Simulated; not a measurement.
## Molecular dynamics, with input and output: Si2NH5OF2 (part 1 of 2)

- system: Si2NH5OF2
- method: RKS PBE/def2-SVP

The geometry comes from this level: PBE0-D4/def2-TZVP. Figures and captions count atoms from 1; the log counts them from 0 in places.

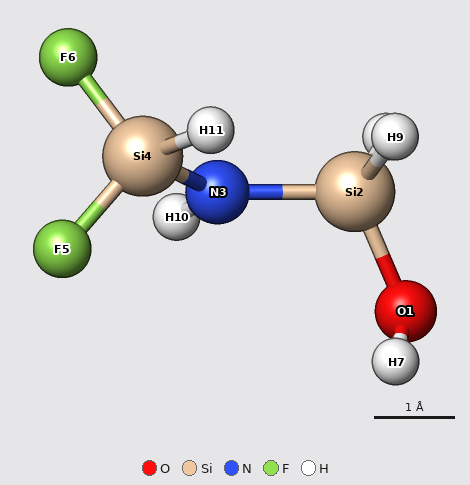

Fig. 1: The structure as given in the input (ball-and-stick view, seen at a tilt; atoms are numbered from 1 in the order of the input).

Key numbers

| quantity | value |
| --- | --- |
| outcome | finished |
| mean temperature over the second half | 718 K |
| trajectory | 30 steps, 15 fs |
| ensemble | nve |
| temperature in the input | 1500 K |
| time step | 0.5 fs |
| potential energy (last step) | −24782.9960 eV |
| SCF solution under orbital rotations (last step) | stable |
| largest force (length of the vector) (last step) | 3.185 eV/Å |
| dipole moment (last step) | 2.09 D |
| hardware | 4 threads of AMD EPYC, 15 GiB of memory available, shared host |
| wall time | 17 s (CPU time 60 s) |
| peak memory | 0.17 GiB |

So short a trajectory is not equilibrated.

Input
```yaml
crystal:
  periodic: [false, false, false]
  atoms:
    - {symbol: O, position_ang: [-0.870482, -2.359448, 0.183106]}
    - {symbol: Si, position_ang: [-0.732687, -0.857576, 0.828836]}
    - {symbol: N, position_ang: [0.639915, 0.015872, 0.241113]}
    - {symbol: Si, position_ang: [0.681059, 1.418697, -0.707298]}
    - {symbol: F, position_ang: [1.589935, 1.199704, -1.991420]}
    - {symbol: F, position_ang: [1.367404, 2.625647, 0.061272]}
    - {symbol: H, position_ang: [-0.973971, -2.436689, -0.766520]}
    - {symbol: H, position_ang: [-0.602598, -1.109005, 2.278720]}
    - {symbol: H, position_ang: [-1.900944, -0.001536, 0.503980]}
    - {symbol: H, position_ang: [1.540601, -0.363120, 0.509019]}
    - {symbol: H, position_ang: [-0.672731, 1.810254, -1.120307]}
basis:
  gaussian: {orbitals: def2-SVP}
hamiltonian: {xc: {name: PBE}}
md: {timestep: 0.5 fs, n_steps: 30, ensemble: nve, temperature: 1500, initial_velocities: maxwell_boltzmann, seed: 375}
```

Launched with:
```bash
dft run in.yaml --threads 4 --pin off --events-out ev --progress --plain --max-ram 10444MiB
```

Log
```
Functional definition: PBE
  name "PBE"
  cite "Perdew, Burke & Ernzerhof, Phys. Rev. Lett. 77, 3865 (1996) doi:10.1103/PhysRevLett.77.3865"
  parent pbe
  parameter kappa = 0.804
  parameter beta = 0.06672455060314922
  exchange = pbe_x(kappa = kappa, mu = beta*pi^2/3)
  correlation = pbe_c(beta = beta)
1293 factors; their error is unknown
mean field evaluation 1: about -24770.4247 eV, gradient 8.7e1 eV
mean field evaluation 2: about -24732.0332 eV, gradient 1.6e2 eV
mean field evaluation 4: about -24783.6274 eV, gradient 1.1e1 eV
mean field evaluation 8: about -24783.8374 eV, gradient 2.8e-1 eV
mean field evaluation 16: about -24783.7446 eV, gradient 1.7e-4 eV
mean field -24783.74460148 eV, -910.7858150788 hartree, gradient 2.8e-5 eV, S^2 0.000000; 0 other end points of the search recorded, 0 dependent functions left out
the calculation of the forces begins
reference -24783.74463848 eV, -910.7858164385 hartree; 33, 33 occupied and 84, 84 virtual orbitals, 1293 factors
md step     0: t =     0.00 fs  T =  1500.0 K  F+E_penalty+E_count = -24783.74460148 eV  E_kin = 1.745010 eV  conserved = -24781.99959149 eV  (29 SCF iters)
these checks for a lower state are left out or cut short: starts, cluster_reference, orbital_swaps, neighbouring_geometries, increment
1293 factors; their error is unknown
mean field -24783.71404988 eV, -910.7846923285 hartree, gradient 1.5e-5 eV, S^2 0.000000; 0 other end points of the search recorded, 0 dependent functions left out
the calculation of the forces begins
reference -24783.71408674 eV, -910.7846936829 hartree; 33, 33 occupied and 84, 84 virtual orbitals, 1293 factors
md step     1: t =     0.50 fs  T =  1474.4 K  F+E_penalty+E_count = -24783.71404988 eV  E_kin = 1.715284 eV  conserved = -24781.99876539 eV  (30 SCF iters)
[... from here on the SCF iterations and repeated set-up lines of each step are left out, up to the last step ...]
md step     2: t =     1.00 fs  T =  1397.0 K  F+E_penalty+E_count = -24783.62116048 eV  E_kin = 1.625239 eV  conserved = -24781.99592128 eV  (30 SCF iters)
md step     3: t =     1.50 fs  T =  1305.2 K  F+E_penalty+E_count = -24783.51105187 eV  E_kin = 1.518420 eV  conserved = -24781.99263182 eV  (30 SCF iters)
md step     4: t =     2.00 fs  T =  1239.3 K  F+E_penalty+E_count = -24783.43324971 eV  E_kin = 1.441734 eV  conserved = -24781.99151583 eV  (30 SCF iters)
md step     5: t =     2.50 fs  T =  1213.1 K  F+E_penalty+E_count = -24783.40448996 eV  E_kin = 1.411213 eV  conserved = -24781.99327688 eV  (30 SCF iters)
md step     6: t =     3.00 fs  T =  1206.1 K  F+E_penalty+E_count = -24783.39892349 eV  E_kin = 1.403101 eV  conserved = -24781.99582258 eV  (30 SCF iters)
md step     7: t =     3.50 fs  T =  1186.4 K  F+E_penalty+E_count = -24783.37713745 eV  E_kin = 1.380141 eV  conserved = -24781.99699654 eV  (30 SCF iters)
md step     8: t =     4.00 fs  T =  1136.0 K  F+E_penalty+E_count = -24783.31803080 eV  E_kin = 1.321554 eV  conserved = -24781.99647639 eV  (31 SCF iters)
md step     9: t =     4.50 fs  T =  1058.0 K  F+E_penalty+E_count = -24783.22584976 eV  E_kin = 1.230760 eV  conserved = -24781.99508943 eV  (30 SCF iters)
md step    10: t =     5.00 fs  T =   967.6 K  F+E_penalty+E_count = -24783.11936508 eV  E_kin = 1.125705 eV  conserved = -24781.99366000 eV  (30 SCF iters)
md step    11: t =     5.50 fs  T =   882.7 K  F+E_penalty+E_count = -24783.01947483 eV  E_kin = 1.026868 eV  conserved = -24781.99260680 eV  (30 SCF iters)
md step    12: t =     6.00 fs  T =   816.7 K  F+E_penalty+E_count = -24782.94219115 eV  E_kin = 0.950155 eV  conserved = -24781.99203621 eV  (30 SCF iters)
md step    13: t =     6.50 fs  T =   777.5 K  F+E_penalty+E_count = -24782.89638821 eV  E_kin = 0.904470 eV  conserved = -24781.99191794 eV  (31 SCF iters)
md step    14: t =     7.00 fs  T =   766.5 K  F+E_penalty+E_count = -24782.88389604 eV  E_kin = 0.891698 eV  conserved = -24781.99219767 eV  (30 SCF iters)
md step    15: t =     7.50 fs  T =   780.0 K  F+E_penalty+E_count = -24782.90021450 eV  E_kin = 0.907370 eV  conserved = -24781.99284441 eV  (30 SCF iters)
md step    16: t =     8.00 fs  T =   809.0 K  F+E_penalty+E_count = -24782.93505670 eV  E_kin = 0.941198 eV  conserved = -24781.99385824 eV  (30 SCF iters)
md step    17: t =     8.50 fs  T =   840.2 K  F+E_penalty+E_count = -24782.97263672 eV  E_kin = 0.977415 eV  conserved = -24781.99522131 eV  (29 SCF iters)
md step    18: t =     9.00 fs  T =   855.9 K  F+E_penalty+E_count = -24782.99246533 eV  E_kin = 0.995697 eV  conserved = -24781.99676881 eV  (29 SCF iters)
md step    19: t =     9.50 fs  T =   837.8 K  F+E_penalty+E_count = -24782.97260153 eV  E_kin = 0.974613 eV  conserved = -24781.99798808 eV  (29 SCF iters)
md step    20: t =    10.00 fs  T =   773.8 K  F+E_penalty+E_count = -24782.89809420 eV  E_kin = 0.900154 eV  conserved = -24781.99793997 eV  (29 SCF iters)
md step    21: t =    10.50 fs  T =   669.7 K  F+E_penalty+E_count = -24782.77485862 eV  E_kin = 0.779065 eV  conserved = -24781.99579349 eV  (29 SCF iters)
md step    22: t =    11.00 fs  T =   557.0 K  F+E_penalty+E_count = -24782.64009373 eV  E_kin = 0.647957 eV  conserved = -24781.99213697 eV  (29 SCF iters)
md step    23: t =    11.50 fs  T =   482.7 K  F+E_penalty+E_count = -24782.55105218 eV  E_kin = 0.561553 eV  conserved = -24781.98949876 eV  (30 SCF iters)
md step    24: t =    12.00 fs  T =   479.5 K  F+E_penalty+E_count = -24782.54778879 eV  E_kin = 0.557773 eV  conserved = -24781.99001574 eV  (30 SCF iters)
md step    25: t =    12.50 fs  T =   541.9 K  F+E_penalty+E_count = -24782.62320588 eV  E_kin = 0.630395 eV  conserved = -24781.99281100 eV  (30 SCF iters)
md step    26: t =    13.00 fs  T =   635.7 K  F+E_penalty+E_count = -24782.73491422 eV  E_kin = 0.739529 eV  conserved = -24781.99538536 eV  (30 SCF iters)
md step    27: t =    13.50 fs  T =   725.9 K  F+E_penalty+E_count = -24782.84096947 eV  E_kin = 0.844485 eV  conserved = -24781.99648453 eV  (30 SCF iters)
md step    28: t =    14.00 fs  T =   794.1 K  F+E_penalty+E_count = -24782.92021616 eV  E_kin = 0.923795 eV  conserved = -24781.99642153 eV  (29 SCF iters)
md step    29: t =    14.50 fs  T =   837.3 K  F+E_penalty+E_count = -24782.96989809 eV  E_kin = 0.974008 eV  conserved = -24781.99588973 eV  (29 SCF iters)
these checks for a lower state are left out or cut short: starts, cluster_reference, orbital_swaps, neighbouring_geometries, increment
1293 factors; their error is unknown
mean field -24782.99594079 eV, -910.7583023062 hartree, gradient 2.3e-5 eV, S^2 0.000000; 0 other end points of the search recorded, 0 dependent functions left out
the calculation of the forces begins
reference -24782.99597753 eV, -910.7583036562 hartree; 33, 33 occupied and 84, 84 virtual orbitals, 1293 factors
1293 factors; their error is unknown
mean field evaluation 256: about -24782.6118 eV, gradient 1.7e1 eV
mean field -24782.99594079 eV, -910.7583023062 hartree, gradient 2.2e-5 eV, S^2 0.000000; 1 other end points of the search recorded, 0 dependent functions left out
the calculation of the forces begins
reference -24782.99597753 eV, -910.7583036562 hartree; 33, 33 occupied and 84, 84 virtual orbitals, 1293 factors
md step    30: t =    15.00 fs  T =   860.2 K  F+E_penalty+E_count = -24782.99594079 eV  E_kin = 1.000651 eV  conserved = -24781.99528936 eV  (30 SCF iters)
```

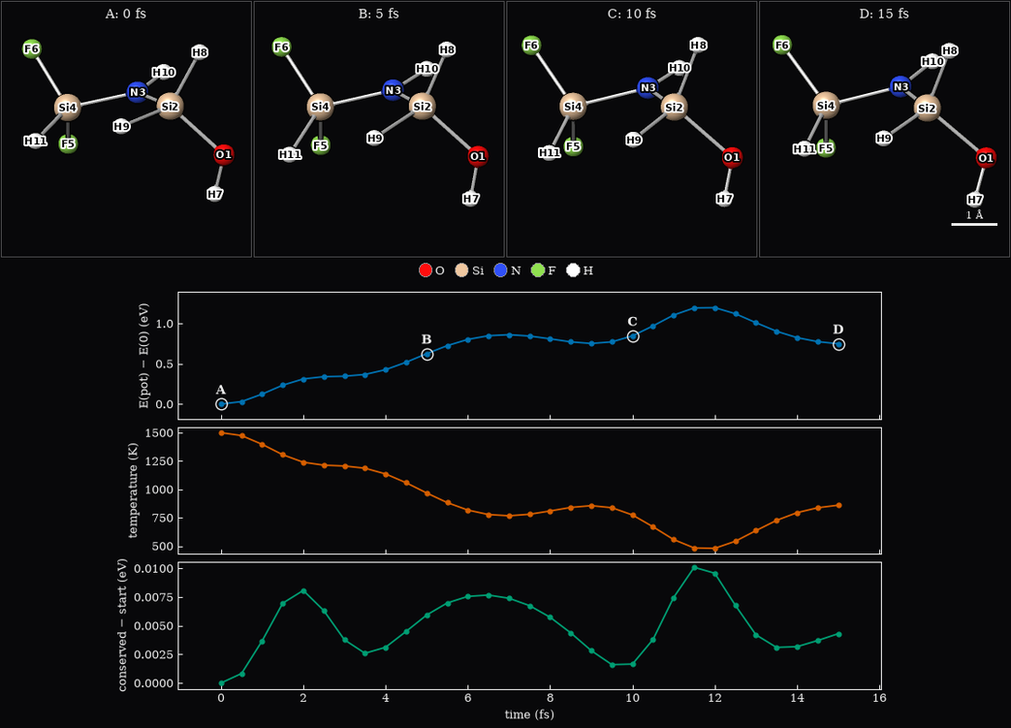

Fig. 2: Frames of the molecular dynamics (ball-and-stick, seen at a tilt) above the curves, on which the letters mark them. The trajectory kept here has 31 frames over 15 fs. The temperature starts at 1500 K, ranges from 479 to 1500 K and averages 718 K over the second half. The potential energy ends 0.749 eV above its first value. The conserved quantity stays within 0.01 eV. After an unweighted best fit of the last frame on the first, the root-mean-square displacement is 0.23 Å, and H7 has moved furthest (0.43 Å).

```
Total energy: -24782.99597753 eV, -910.7583036562 hartree
Atom 0 at    -0.898812    -2.476699     0.153709 Å, force    -0.167834     1.139569     0.110762 eV/Å
Atom 1 at    -0.772524    -0.855789     0.788492 Å, force     1.153671    -2.254855    -0.327948 eV/Å
Atom 2 at     0.750819    -0.050995     0.358837 Å, force     1.120777     0.443258    -0.000872 eV/Å
Atom 3 at     0.675123     1.419202    -0.652301 Å, force     3.175404    -0.039622     0.246350 eV/Å
Atom 4 at     1.538633     1.175657    -2.063014 Å, force    -0.235814     0.322092     1.059036 eV/Å
Atom 5 at     1.451156     2.824071     0.049102 Å, force    -1.609780    -2.402504    -1.067453 eV/Å
Atom 6 at    -1.431924    -2.547000    -0.678884 Å, force     0.482552     0.197866     0.710505 eV/Å
Atom 7 at    -0.671403    -0.929495     2.265858 Å, force    -0.306763    -0.294616     0.254466 eV/Å
Atom 8 at    -1.939174    -0.186789     0.261780 Å, force    -0.687563     0.943022    -0.280739 eV/Å
Atom 9 at     1.663135    -0.513289     0.784696 Å, force    -2.153037     1.437120    -1.095283 eV/Å
Atom 10 at    -0.657992     1.516191    -1.227345 Å, force    -0.771613     0.508672     0.391177 eV/Å
Dipole moment:    -0.378821    -0.196412     0.084466 e Å
```

Trajectory as extended XYZ (Å, eV, eV/Å), 19 of the 31 frames kept, from step=0 to step=30
```
11
Properties=species:S:1:pos:R:3:forces:R:3 step=0 time_fs=0.0 energy=-24783.74460 temperature=1500.0
O    -0.8705   -2.3594    0.1831   -0.0052  -1.0227   0.2916
Si   -0.7327   -0.8576    0.8288   -0.3311   0.4046   0.3892
N     0.6399    0.0159    0.2411    0.0217  -0.0540   0.0664
Si    0.6811    1.4187   -0.7073   -1.2204  -0.2987   0.0671
F     1.5899    1.1997   -1.9914    0.9177  -0.2409  -1.3097
F     1.3674    2.6256    0.0613    0.6988   1.2364   0.8066
H    -0.9740   -2.4367   -0.7665   -0.0857  -0.0479  -0.6976
H    -0.6026   -1.1090    2.2787    0.0230  -0.0576   0.3352
H    -1.9009   -0.0015    0.5040   -0.2689   0.2467  -0.0446
H     1.5406   -0.3631    0.5090    0.5832  -0.2337   0.1776
H    -0.6727    1.8103   -1.1203   -0.3330   0.0678  -0.0818
11
Properties=species:S:1:pos:R:3:forces:R:3 step=2 time_fs=1.0 energy=-24783.62116 temperature=1397.0
O    -0.8735   -2.3676    0.1788    0.1227  -0.7171   0.7030
Si   -0.7315   -0.8553    0.8278   -1.1480   0.4147  -0.4806
N     0.6501    0.0038    0.2539   -2.7202   1.6688  -1.0937
Si    0.6807    1.4191   -0.7037   -1.5507  -0.2028   0.0032
F     1.5844    1.1983   -1.9949    0.9004  -0.2222  -1.1696
F     1.3753    2.6413    0.0614    0.3645   0.8011   0.5450
H    -1.0043   -2.4603   -0.7627   -0.1301  -0.0174  -0.8506
H    -0.5875   -1.0760    2.2559    0.0010  -0.1862   0.8137
H    -1.9572   -0.0170    0.4610    0.3856  -0.0771   0.1776
H     1.4848   -0.3801    0.5206    3.3536  -1.3773   1.0154
H    -0.7076    1.7870   -1.1874    0.4212  -0.0845   0.3367
11
Properties=species:S:1:pos:R:3:forces:R:3 step=3 time_fs=1.5 energy=-24783.51105 temperature=1305.2
O    -0.8749   -2.3718    0.1767    0.1594  -0.5907   0.7128
Si   -0.7310   -0.8542    0.8272   -1.5102   0.3680  -0.8625
N     0.6547   -0.0018    0.2601   -3.6338   2.3666  -1.5574
Si    0.6803    1.4193   -0.7018   -1.6297  -0.1673  -0.0411
F     1.5818    1.1975   -1.9969    0.8814  -0.2089  -1.0885
F     1.3794    2.6492    0.0616    0.2043   0.5859   0.4178
H    -1.0199   -2.4721   -0.7639   -0.1258   0.0198  -0.7322
H    -0.5799   -1.0600    2.2472   -0.0132  -0.2402   1.0114
H    -1.9843   -0.0248    0.4400    0.6670  -0.1963   0.2827
H     1.4673   -0.3928    0.5295    4.2743  -1.8032   1.3229
H    -0.7240    1.7752   -1.2200    0.7263  -0.1339   0.5342
11
Properties=species:S:1:pos:R:3:forces:R:3 step=5 time_fs=2.5 energy=-24783.40449 temperature=1213.1
O    -0.8778   -2.3806    0.1730    0.1665  -0.3980   0.4357
Si   -0.7305   -0.8517    0.8258   -2.0986   0.1667  -1.4161
N     0.6618   -0.0119    0.2716   -3.1653   2.6293  -1.7102
Si    0.6791    1.4197   -0.6982   -1.6088  -0.1097  -0.1378
F     1.5769    1.1959   -2.0013    0.8271  -0.1753  -0.9088
F     1.3875    2.6654    0.0621   -0.0969   0.1685   0.1744
H    -1.0520   -2.4956   -0.7708   -0.0535   0.1374  -0.2077
H    -0.5648   -1.0300    2.2373   -0.0573  -0.3191   1.2425
H    -2.0331   -0.0421    0.4003    1.1091  -0.3463   0.4652
H     1.4634   -0.4314    0.5571    3.8100  -1.5739   1.1852
H    -0.7509    1.7505   -1.2809    1.1679  -0.1797   0.8777
```
